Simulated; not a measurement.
# BNH (quartet): B3LYP, BHLYP over a scan of the distance B1–H3, cc-pVDZ

How well do these functionals follow the top wave-function level for BNH (quartet) over a scan of the distance B1–H3?

Method: cc-pVDZ, all electrons in the functionals; program: unnamed code, Gaussian basis.

To be run: B3LYP, BHLYP, at 0.951 Å; 1.061 Å; 1.206 Å; 1.319 Å; 1.460 Å; 1.653 Å; 1.898 Å; 2.188 Å; 2.645 Å; 3.232 Å; 4.040 Å.

19 further runs of the same task are left out: 2 for a known fault of the program, 1 for a mislabelled method, 14 that didn't finish, 2 set aside as unsound or not needed.

## (1) The geometry

The geometry derives from a PBE0/def2-TZVP stationary point (not a proven minimum). One bond is set to the value named and the two fragments are kept rigid.

3 atoms, charge 0, spin multiplicity 4.

Atoms are counted from 1 here; the program's logs count them from 0.

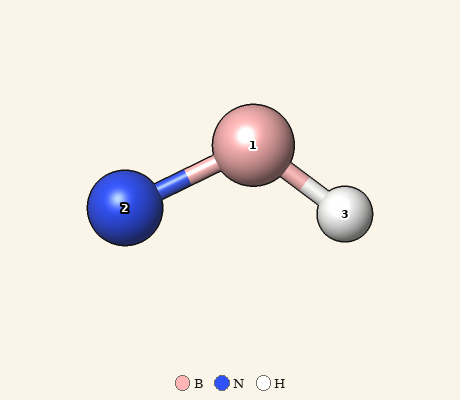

The structure; boron pink, nitrogen blue, hydrogen white; atoms are numbered from 1 in the order of the file.

No dispersion term is added. B3LYP takes the VWN-RPA correlation.

The geometry shown and the zero of energy belong to the point 1.206 Å. The yardstick, UCCSDT(Q), and other wave-function levels (R restricted, U unrestricted, valence and pair active spaces) come from earlier runs.

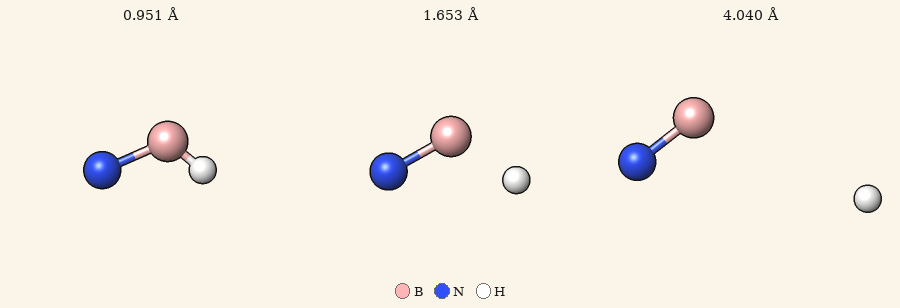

Three points of the scan; sticks are drawn by distance.

## (2) B3LYP, 0.951 Å

The input, in.yaml:

```yaml
crystal:
  periodic: [false, false, false]
  atoms:
    - {symbol: B, position_ang: [0.000000, -0.177334, 0.779019]}
    - {symbol: N, position_ang: [0.000000, 0.095319, -0.698970]}
    - {symbol: H, position_ang: [0.000000, 0.577479, 1.357515]}
basis:
  gaussian: {orbitals: cc-pVDZ}
magnetization: {spin_polarized: true, initial_magnetization: 3}
hamiltonian: {xc: {name: B3LYP}}
```

Run with:

```
$ dft run in.yaml --threads 1 --pin off --events-out ev --progress --plain --max-ram 2393MiB
```

Log:

```text
Functional definition: B3LYP
  name "B3LYP"
  cite "Stephens, Devlin, Chabalowski & Frisch, J. Phys. Chem. 98, 11623 (1994) doi:10.1021/j100096a001"
  cite "Becke, Phys. Rev. A 38, 3098 (1988) doi:10.1103/PhysRevA.38.3098"
  cite "Lee, Yang & Parr, Phys. Rev. B 37, 785 (1988) doi:10.1103/PhysRevB.37.785"
  cite "Vosko, Wilk & Nusair, Can. J. Phys. 58, 1200 (1980) doi:10.1139/p80-159"
  parameter a0 = 0.2
  parameter ax = 0.72
  parameter ac = 0.81
  exchange = (1 - a0 - ax)*slater_x + ax*b88_x + a0*exact_x
  correlation = (1 - ac)*vwn_rpa_c + ac*lyp_c
311 factors; integrals over basis functions are off by at most 9.2e-4 eV
mean field evaluation 1: about -2174.5670 eV, gradient 1.1e1 eV
mean field evaluation 2: about -2175.0499 eV, gradient 6.0e0 eV
mean field evaluation 4: about -2175.2360 eV, gradient 3.4e-1 eV
mean field evaluation 8: about -2175.2359 eV, gradient 1.3e-2 eV
mean field evaluation 16: about -2174.4007 eV, gradient 4.6e0 eV
mean field -2175.23588390 eV, -79.9384443053 hartree, gradient 2.9e-5 eV, S^2 3.753614; 1 other end points of the search recorded, 0 dependent functions left out
reference -2175.23603742 eV, -79.9384499473 hartree; 8, 5 occupied and 25, 28 virtual orbitals, 311 factors
Total energy: -2175.23603742 eV, -79.9384499473 hartree
```

Run time: 0.6 s. Hardware: 1 thread of Arm Neoverse V1, shared host.

From the report: ⟨S²⟩ of the determinant 3.754 (pure quartet: 3.75).

## (3) B3LYP, 1.061 Å

The input, in.yaml:

```yaml
crystal:
  periodic: [false, false, false]
  atoms:
    - {symbol: B, position_ang: [0.000000, -0.180742, 0.776407]}
    - {symbol: N, position_ang: [0.000000, 0.091911, -0.701582]}
    - {symbol: H, position_ang: [0.000000, 0.661379, 1.421817]}
basis:
  gaussian: {orbitals: cc-pVDZ}
magnetization: {spin_polarized: true, initial_magnetization: 3}
hamiltonian: {xc: {name: B3LYP}}
```

Same command.

Log:

```text
Functional definition: B3LYP
  name "B3LYP"
  cite "Stephens, Devlin, Chabalowski & Frisch, J. Phys. Chem. 98, 11623 (1994) doi:10.1021/j100096a001"
  cite "Becke, Phys. Rev. A 38, 3098 (1988) doi:10.1103/PhysRevA.38.3098"
  cite "Lee, Yang & Parr, Phys. Rev. B 37, 785 (1988) doi:10.1103/PhysRevB.37.785"
  cite "Vosko, Wilk & Nusair, Can. J. Phys. 58, 1200 (1980) doi:10.1139/p80-159"
  parameter a0 = 0.2
  parameter ax = 0.72
  parameter ac = 0.81
  exchange = (1 - a0 - ax)*slater_x + ax*b88_x + a0*exact_x
  correlation = (1 - ac)*vwn_rpa_c + ac*lyp_c
311 factors; integrals over basis functions are off by at most 1.0e-3 eV
mean field evaluation 1: about -2175.5366 eV, gradient 1.0e1 eV
mean field evaluation 2: about -2175.8941 eV, gradient 7.1e0 eV
mean field evaluation 4: about -2176.1481 eV, gradient 3.1e-1 eV
mean field evaluation 8: about -2176.1483 eV, gradient 3.6e-2 eV
mean field evaluation 16: about -2176.1483 eV, gradient 2.5e-5 eV
mean field -2176.14834333 eV, -79.9719765711 hartree, gradient 2.5e-5 eV, S^2 3.753638; 1 other end points of the search recorded, 0 dependent functions left out
reference -2176.14849777 eV, -79.9719822466 hartree; 8, 5 occupied and 25, 28 virtual orbitals, 311 factors
Total energy: -2176.14849777 eV, -79.9719822466 hartree
```

Run time: 0.6 s. Hardware: 1 thread of Arm Neoverse V1, shared host.

From the report: ⟨S²⟩ of the determinant 3.754 (pure quartet: 3.75).

## (4) B3LYP, 1.206 Å

The input, in.yaml:

```yaml
crystal:
  periodic: [false, false, false]
  atoms:
    - {symbol: B, position_ang: [0.000000, -0.185227, 0.772970]}
    - {symbol: N, position_ang: [0.000000, 0.087426, -0.705019]}
    - {symbol: H, position_ang: [0.000000, 0.771807, 1.506451]}
basis:
  gaussian: {orbitals: cc-pVDZ}
magnetization: {spin_polarized: true, initial_magnetization: 3}
hamiltonian: {xc: {name: B3LYP}}
```

Same command.

Log:

```text
Functional definition: B3LYP
  name "B3LYP"
  cite "Stephens, Devlin, Chabalowski & Frisch, J. Phys. Chem. 98, 11623 (1994) doi:10.1021/j100096a001"
  cite "Becke, Phys. Rev. A 38, 3098 (1988) doi:10.1103/PhysRevA.38.3098"
  cite "Lee, Yang & Parr, Phys. Rev. B 37, 785 (1988) doi:10.1103/PhysRevB.37.785"
  cite "Vosko, Wilk & Nusair, Can. J. Phys. 58, 1200 (1980) doi:10.1139/p80-159"
  parameter a0 = 0.2
  parameter ax = 0.72
  parameter ac = 0.81
  exchange = (1 - a0 - ax)*slater_x + ax*b88_x + a0*exact_x
  correlation = (1 - ac)*vwn_rpa_c + ac*lyp_c
312 factors; integrals over basis functions are off by at most 9.0e-4 eV
mean field evaluation 1: about -2175.9176 eV, gradient 1.0e1 eV
mean field evaluation 2: about -2176.1380 eV, gradient 8.5e0 eV
mean field evaluation 4: about -2176.5015 eV, gradient 3.2e-1 eV
mean field evaluation 8: about -2176.5026 eV, gradient 1.7e-2 eV
mean field evaluation 16: about -2176.5026 eV, gradient 5.2e-6 eV
mean field -2176.50262795 eV, -79.9849962907 hartree, gradient 5.2e-6 eV, S^2 3.753745; 1 other end points of the search recorded, 0 dependent functions left out
reference -2176.50278640 eV, -79.9850021137 hartree; 8, 5 occupied and 25, 28 virtual orbitals, 312 factors
Total energy: -2176.50278640 eV, -79.9850021137 hartree
```

Wall time 0.6 s (1 thread of Arm Neoverse V1, shared host).

From the report: ⟨S²⟩ of the determinant 3.754 (pure quartet: 3.75).

## (5) B3LYP, 1.319 Å

The input, in.yaml:

```yaml
crystal:
  periodic: [false, false, false]
  atoms:
    - {symbol: B, position_ang: [0.000000, -0.188734, 0.770282]}
    - {symbol: N, position_ang: [0.000000, 0.083919, -0.707707]}
    - {symbol: H, position_ang: [0.000000, 0.858162, 1.572634]}
basis:
  gaussian: {orbitals: cc-pVDZ}
magnetization: {spin_polarized: true, initial_magnetization: 3}
hamiltonian: {xc: {name: B3LYP}}
```

The command is unchanged.

Log:

```text
Functional definition: B3LYP
  name "B3LYP"
  cite "Stephens, Devlin, Chabalowski & Frisch, J. Phys. Chem. 98, 11623 (1994) doi:10.1021/j100096a001"
  cite "Becke, Phys. Rev. A 38, 3098 (1988) doi:10.1103/PhysRevA.38.3098"
  cite "Lee, Yang & Parr, Phys. Rev. B 37, 785 (1988) doi:10.1103/PhysRevB.37.785"
  cite "Vosko, Wilk & Nusair, Can. J. Phys. 58, 1200 (1980) doi:10.1139/p80-159"
  parameter a0 = 0.2
  parameter ax = 0.72
  parameter ac = 0.81
  exchange = (1 - a0 - ax)*slater_x + ax*b88_x + a0*exact_x
  correlation = (1 - ac)*vwn_rpa_c + ac*lyp_c
312 factors; integrals over basis functions are off by at most 9.9e-4 eV
mean field evaluation 1: about -2175.8259 eV, gradient 1.0e1 eV
mean field evaluation 2: about -2175.9457 eV, gradient 9.6e0 eV
mean field evaluation 4: about -2176.4143 eV, gradient 3.4e-1 eV
mean field evaluation 8: about -2176.4159 eV, gradient 2.0e-2 eV
mean field evaluation 16: about -2175.5829 eV, gradient 4.7e0 eV
mean field -2176.41591362 eV, -79.9818095980 hartree, gradient 3.5e-5 eV, S^2 3.754049; 1 other end points of the search recorded, 0 dependent functions left out
reference -2176.41607613 eV, -79.9818155700 hartree; 8, 5 occupied and 25, 28 virtual orbitals, 312 factors
Total energy: -2176.41607613 eV, -79.9818155700 hartree
```

It took 0.6 s on 1 thread of Arm Neoverse V1, shared host.

From the report: ⟨S²⟩ of the determinant 3.754 (pure quartet: 3.75).

From 1.206 Å: +0.087 eV.

## (6) B3LYP, 1.460 Å

The input, in.yaml:

```yaml
crystal:
  periodic: [false, false, false]
  atoms:
    - {symbol: B, position_ang: [0.000000, -0.193102, 0.766934]}
    - {symbol: N, position_ang: [0.000000, 0.079551, -0.711055]}
    - {symbol: H, position_ang: [0.000000, 0.965707, 1.655058]}
basis:
  gaussian: {orbitals: cc-pVDZ}
magnetization: {spin_polarized: true, initial_magnetization: 3}
hamiltonian: {xc: {name: B3LYP}}
```

Same command.

Log:

```text
Functional definition: B3LYP
  name "B3LYP"
  cite "Stephens, Devlin, Chabalowski & Frisch, J. Phys. Chem. 98, 11623 (1994) doi:10.1021/j100096a001"
  cite "Becke, Phys. Rev. A 38, 3098 (1988) doi:10.1103/PhysRevA.38.3098"
  cite "Lee, Yang & Parr, Phys. Rev. B 37, 785 (1988) doi:10.1103/PhysRevB.37.785"
  cite "Vosko, Wilk & Nusair, Can. J. Phys. 58, 1200 (1980) doi:10.1139/p80-159"
  parameter a0 = 0.2
  parameter ax = 0.72
  parameter ac = 0.81
  exchange = (1 - a0 - ax)*slater_x + ax*b88_x + a0*exact_x
  correlation = (1 - ac)*vwn_rpa_c + ac*lyp_c
312 factors; integrals over basis functions are off by at most 1.3e-3 eV
mean field evaluation 1: about -2175.4697 eV, gradient 1.1e1 eV
mean field evaluation 2: about -2175.4404 eV, gradient 1.1e1 eV
mean field evaluation 4: about -2176.0906 eV, gradient 3.6e-1 eV
mean field evaluation 8: about -2176.0930 eV, gradient 2.8e-2 eV
mean field evaluation 16: about -2175.2803 eV, gradient 4.5e0 eV
mean field -2176.09305252 eV, -79.9699446714 hartree, gradient 5.1e-5 eV, S^2 3.755264; 1 other end points of the search recorded, 0 dependent functions left out
reference -2176.09322044 eV, -79.9699508422 hartree; 8, 5 occupied and 25, 28 virtual orbitals, 312 factors
Total energy: -2176.09322044 eV, -79.9699508422 hartree
```

Run time: 0.6 s. Hardware: 1 thread of Arm Neoverse V1, shared host.

From the report: ⟨S²⟩ of the determinant 3.755 (pure quartet: 3.75).

From 1.206 Å: +0.410 eV.

## (7) B3LYP, 1.653 Å

The input, in.yaml:

```yaml
crystal:
  periodic: [false, false, false]
  atoms:
    - {symbol: B, position_ang: [0.000000, -0.199080, 0.762352]}
    - {symbol: N, position_ang: [0.000000, 0.073573, -0.715637]}
    - {symbol: H, position_ang: [0.000000, 1.112913, 1.767878]}
basis:
  gaussian: {orbitals: cc-pVDZ}
magnetization: {spin_polarized: true, initial_magnetization: 3}
hamiltonian: {xc: {name: B3LYP}}
```

Same command.

Log:

```text
Functional definition: B3LYP
  name "B3LYP"
  cite "Stephens, Devlin, Chabalowski & Frisch, J. Phys. Chem. 98, 11623 (1994) doi:10.1021/j100096a001"
  cite "Becke, Phys. Rev. A 38, 3098 (1988) doi:10.1103/PhysRevA.38.3098"
  cite "Lee, Yang & Parr, Phys. Rev. B 37, 785 (1988) doi:10.1103/PhysRevB.37.785"
  cite "Vosko, Wilk & Nusair, Can. J. Phys. 58, 1200 (1980) doi:10.1139/p80-159"
  parameter a0 = 0.2
  parameter ax = 0.72
  parameter ac = 0.81
  exchange = (1 - a0 - ax)*slater_x + ax*b88_x + a0*exact_x
  correlation = (1 - ac)*vwn_rpa_c + ac*lyp_c
313 factors; integrals over basis functions are off by at most 1.1e-3 eV
mean field evaluation 1: about -2174.7837 eV, gradient 1.1e1 eV
mean field evaluation 2: about -2174.3576 eV, gradient 1.5e1 eV
mean field evaluation 4: about -2175.5120 eV, gradient 4.4e-1 eV
mean field evaluation 8: about -2175.5165 eV, gradient 3.8e-2 eV
mean field evaluation 16: about -2175.5165 eV, gradient 1.4e-5 eV
mean field -2175.51653935 eV, -79.9487582030 hartree, gradient 1.4e-5 eV, S^2 3.761496; 1 other end points of the search recorded, 0 dependent functions left out
reference -2175.51671447 eV, -79.9487646386 hartree; 8, 5 occupied and 25, 28 virtual orbitals, 313 factors
Total energy: -2175.51671447 eV, -79.9487646386 hartree
```

Wall time 0.6 s (1 thread of Arm Neoverse V1, shared host).

From the report: ⟨S²⟩ of the determinant 3.761 (pure quartet: 3.75).

From 1.206 Å: +0.986 eV.

## (8) B3LYP, 1.898 Å

The input, in.yaml:

```yaml
crystal:
  periodic: [false, false, false]
  atoms:
    - {symbol: B, position_ang: [0.000000, -0.206670, 0.756536]}
    - {symbol: N, position_ang: [0.000000, 0.065983, -0.721453]}
    - {symbol: H, position_ang: [0.000000, 1.299781, 1.911096]}
basis:
  gaussian: {orbitals: cc-pVDZ}
magnetization: {spin_polarized: true, initial_magnetization: 3}
hamiltonian: {xc: {name: B3LYP}}
```

The command is unchanged.

Log:

```text
Functional definition: B3LYP
  name "B3LYP"
  cite "Stephens, Devlin, Chabalowski & Frisch, J. Phys. Chem. 98, 11623 (1994) doi:10.1021/j100096a001"
  cite "Becke, Phys. Rev. A 38, 3098 (1988) doi:10.1103/PhysRevA.38.3098"
  cite "Lee, Yang & Parr, Phys. Rev. B 37, 785 (1988) doi:10.1103/PhysRevB.37.785"
  cite "Vosko, Wilk & Nusair, Can. J. Phys. 58, 1200 (1980) doi:10.1139/p80-159"
  parameter a0 = 0.2
  parameter ax = 0.72
  parameter ac = 0.81
  exchange = (1 - a0 - ax)*slater_x + ax*b88_x + a0*exact_x
  correlation = (1 - ac)*vwn_rpa_c + ac*lyp_c
314 factors; integrals over basis functions are off by at most 1.5e-3 eV
mean field evaluation 1: about -2173.7317 eV, gradient 1.4e1 eV
mean field evaluation 2: about -2171.0423 eV, gradient 2.6e1 eV
mean field evaluation 4: about -2174.8263 eV, gradient 1.0e0 eV
mean field evaluation 8: about -2174.8466 eV, gradient 1.0e-1 eV
mean field evaluation 16: about -2174.8476 eV, gradient 4.5e-5 eV
mean field -2174.84758109 eV, -79.9241744404 hartree, gradient 1.7e-5 eV, S^2 3.787771; 3 other end points of the search recorded, 0 dependent functions left out
reference -2174.84776177 eV, -79.9241810803 hartree; 8, 5 occupied and 25, 28 virtual orbitals, 314 factors
Total energy: -2174.84776177 eV, -79.9241810803 hartree
```

Wall time 0.75 s (1 thread of Arm Neoverse V1, shared host).

From the report: ⟨S²⟩ of the determinant 3.788 (pure quartet: 3.75).

From 1.206 Å: +1.655 eV.

## (9) B3LYP, 2.188 Å

The input, in.yaml:

```yaml
crystal:
  periodic: [false, false, false]
  atoms:
    - {symbol: B, position_ang: [0.000000, -0.215653, 0.749651]}
    - {symbol: N, position_ang: [0.000000, 0.057000, -0.728338]}
    - {symbol: H, position_ang: [0.000000, 1.520972, 2.080619]}
basis:
  gaussian: {orbitals: cc-pVDZ}
magnetization: {spin_polarized: true, initial_magnetization: 3}
hamiltonian: {xc: {name: B3LYP}}
```

Launched as before.

Log:

```text
Functional definition: B3LYP
  name "B3LYP"
  cite "Stephens, Devlin, Chabalowski & Frisch, J. Phys. Chem. 98, 11623 (1994) doi:10.1021/j100096a001"
  cite "Becke, Phys. Rev. A 38, 3098 (1988) doi:10.1103/PhysRevA.38.3098"
  cite "Lee, Yang & Parr, Phys. Rev. B 37, 785 (1988) doi:10.1103/PhysRevB.37.785"
  cite "Vosko, Wilk & Nusair, Can. J. Phys. 58, 1200 (1980) doi:10.1139/p80-159"
  parameter a0 = 0.2
  parameter ax = 0.72
  parameter ac = 0.81
  exchange = (1 - a0 - ax)*slater_x + ax*b88_x + a0*exact_x
  correlation = (1 - ac)*vwn_rpa_c + ac*lyp_c
312 factors; integrals over basis functions are off by at most 1.5e-3 eV
mean field evaluation 1: about -2172.1566 eV, gradient 2.0e1 eV
mean field evaluation 2: about -2154.5946 eV, gradient 5.7e1 eV
mean field evaluation 4: about -2174.3121 eV, gradient 1.8e0 eV
mean field evaluation 8: about -2174.3661 eV, gradient 2.9e-1 eV
mean field evaluation 16: about -2174.3720 eV, gradient 2.2e-4 eV
mean field evaluation 32: about -2174.3452 eV, gradient 1.7e0 eV
mean field -2174.37201400 eV, -79.9066976724 hartree, gradient 4.7e-6 eV, S^2 3.818898; 3 other end points of the search recorded, 0 dependent functions left out
reference -2174.37220474 eV, -79.9067046818 hartree; 8, 5 occupied and 25, 28 virtual orbitals, 312 factors
Total energy: -2174.37220474 eV, -79.9067046818 hartree
```

It took 0.87 s on 1 thread of Arm Neoverse V1, shared host.

From the report: ⟨S²⟩ of the determinant 3.819 (pure quartet: 3.75).

From 1.206 Å: +2.131 eV.

## (10) B3LYP, 2.645 Å

The input, in.yaml:

```yaml
crystal:
  periodic: [false, false, false]
  atoms:
    - {symbol: B, position_ang: [0.000000, -0.229810, 0.738801]}
    - {symbol: N, position_ang: [0.000000, 0.042843, -0.739188]}
    - {symbol: H, position_ang: [0.000000, 1.869539, 2.347764]}
basis:
  gaussian: {orbitals: cc-pVDZ}
magnetization: {spin_polarized: true, initial_magnetization: 3}
hamiltonian: {xc: {name: B3LYP}}
```

The command is unchanged.

Log:

```text
Functional definition: B3LYP
  name "B3LYP"
  cite "Stephens, Devlin, Chabalowski & Frisch, J. Phys. Chem. 98, 11623 (1994) doi:10.1021/j100096a001"
  cite "Becke, Phys. Rev. A 38, 3098 (1988) doi:10.1103/PhysRevA.38.3098"
  cite "Lee, Yang & Parr, Phys. Rev. B 37, 785 (1988) doi:10.1103/PhysRevB.37.785"
  cite "Vosko, Wilk & Nusair, Can. J. Phys. 58, 1200 (1980) doi:10.1139/p80-159"
  parameter a0 = 0.2
  parameter ax = 0.72
  parameter ac = 0.81
  exchange = (1 - a0 - ax)*slater_x + ax*b88_x + a0*exact_x
  correlation = (1 - ac)*vwn_rpa_c + ac*lyp_c
311 factors; integrals over basis functions are off by at most 9.8e-4 eV
mean field evaluation 1: about -2170.8614 eV, gradient 2.5e1 eV
mean field evaluation 2: about -2135.4929 eV, gradient 7.5e1 eV
mean field evaluation 4: about -2174.1622 eV, gradient 1.3e0 eV
mean field evaluation 8: about -2174.1802 eV, gradient 1.3e-1 eV
mean field evaluation 16: about -2174.1836 eV, gradient 3.7e-4 eV
mean field evaluation 32: about -2174.1807 eV, gradient 8.0e-2 eV
mean field -2174.18362736 eV, -79.8997745908 hartree, gradient 4.9e-6 eV, S^2 3.775759; 3 other end points of the search recorded, 0 dependent functions left out
reference -2174.18383076 eV, -79.8997820658 hartree; 8, 5 occupied and 25, 28 virtual orbitals, 311 factors
Total energy: -2174.18383076 eV, -79.8997820658 hartree
```

Wall time 1.1 s (1 thread of Arm Neoverse V1, shared host).

From the report: ⟨S²⟩ of the determinant 3.776 (pure quartet: 3.75).

From 1.206 Å: +2.319 eV.

## (11) B3LYP, 3.232 Å

The input, in.yaml:

```yaml
crystal:
  periodic: [false, false, false]
  atoms:
    - {symbol: B, position_ang: [0.000000, -0.247993, 0.724865]}
    - {symbol: N, position_ang: [0.000000, 0.024660, -0.753124]}
    - {symbol: H, position_ang: [0.000000, 2.317259, 2.690902]}
basis:
  gaussian: {orbitals: cc-pVDZ}
magnetization: {spin_polarized: true, initial_magnetization: 3}
hamiltonian: {xc: {name: B3LYP}}
```

The command is unchanged.

Log:

```text
Functional definition: B3LYP
  name "B3LYP"
  cite "Stephens, Devlin, Chabalowski & Frisch, J. Phys. Chem. 98, 11623 (1994) doi:10.1021/j100096a001"
  cite "Becke, Phys. Rev. A 38, 3098 (1988) doi:10.1103/PhysRevA.38.3098"
  cite "Lee, Yang & Parr, Phys. Rev. B 37, 785 (1988) doi:10.1103/PhysRevB.37.785"
  cite "Vosko, Wilk & Nusair, Can. J. Phys. 58, 1200 (1980) doi:10.1139/p80-159"
  parameter a0 = 0.2
  parameter ax = 0.72
  parameter ac = 0.81
  exchange = (1 - a0 - ax)*slater_x + ax*b88_x + a0*exact_x
  correlation = (1 - ac)*vwn_rpa_c + ac*lyp_c
312 factors; integrals over basis functions are off by at most 9.9e-4 eV
mean field evaluation 1: about -2170.6293 eV, gradient 2.6e1 eV
mean field evaluation 2: about -2132.1097 eV, gradient 7.9e1 eV
mean field evaluation 4: about -2174.1860 eV, gradient 1.2e0 eV
mean field evaluation 8: about -2174.1980 eV, gradient 2.0e-2 eV
mean field evaluation 16: about -2174.1981 eV, gradient 3.6e-4 eV
mean field evaluation 32: about -2174.1977 eV, gradient 3.4e-2 eV
mean field -2174.19810379 eV, -79.9003065897 hartree, gradient 2.1e-6 eV, S^2 3.757754; 3 other end points of the search recorded, 0 dependent functions left out
reference -2174.19831657 eV, -79.9003144093 hartree; 8, 5 occupied and 25, 28 virtual orbitals, 312 factors
Total energy: -2174.19831657 eV, -79.9003144093 hartree
```

It took 1.4 s on 1 thread of Arm Neoverse V1, shared host.

From the report: ⟨S²⟩ of the determinant 3.758 (pure quartet: 3.75).

From 1.206 Å: +2.304 eV.

## (12) B3LYP, 4.040 Å

The input, in.yaml:

```yaml
crystal:
  periodic: [false, false, false]
  atoms:
    - {symbol: B, position_ang: [0.000000, -0.273023, 0.705682]}
    - {symbol: N, position_ang: [0.000000, -0.000370, -0.772307]}
    - {symbol: H, position_ang: [0.000000, 2.933543, 3.163228]}
basis:
  gaussian: {orbitals: cc-pVDZ}
magnetization: {spin_polarized: true, initial_magnetization: 3}
hamiltonian: {xc: {name: B3LYP}}
```

Same command.

Log:

```text
Functional definition: B3LYP
  name "B3LYP"
  cite "Stephens, Devlin, Chabalowski & Frisch, J. Phys. Chem. 98, 11623 (1994) doi:10.1021/j100096a001"
  cite "Becke, Phys. Rev. A 38, 3098 (1988) doi:10.1103/PhysRevA.38.3098"
  cite "Lee, Yang & Parr, Phys. Rev. B 37, 785 (1988) doi:10.1103/PhysRevB.37.785"
  cite "Vosko, Wilk & Nusair, Can. J. Phys. 58, 1200 (1980) doi:10.1139/p80-159"
  parameter a0 = 0.2
  parameter ax = 0.72
  parameter ac = 0.81
  exchange = (1 - a0 - ax)*slater_x + ax*b88_x + a0*exact_x
  correlation = (1 - ac)*vwn_rpa_c + ac*lyp_c
312 factors; integrals over basis functions are off by at most 9.9e-4 eV
mean field evaluation 1: about -2170.5946 eV, gradient 2.6e1 eV
mean field evaluation 2: about -2131.4538 eV, gradient 8.0e1 eV
mean field evaluation 4: about -2174.1950 eV, gradient 1.2e0 eV
mean field evaluation 8: about -2174.2056 eV, gradient 2.1e-2 eV
mean field evaluation 16: about -2174.2056 eV, gradient 2.6e-4 eV
mean field evaluation 32: about -2174.2050 eV, gradient 8.5e-3 eV
mean field -2174.20557244 eV, -79.9005810577 hartree, gradient 6.9e-6 eV, S^2 3.756169; 3 other end points of the search recorded, 0 dependent functions left out
reference -2174.20580858 eV, -79.9005897357 hartree; 8, 5 occupied and 25, 28 virtual orbitals, 312 factors
Total energy: -2174.20580858 eV, -79.9005897357 hartree
```

Run time: 1.4 s. Hardware: 1 thread of Arm Neoverse V1, shared host.

From the report: ⟨S²⟩ of the determinant 3.756 (pure quartet: 3.75).

From 1.206 Å: +2.297 eV.

[end of part 1 of 2]
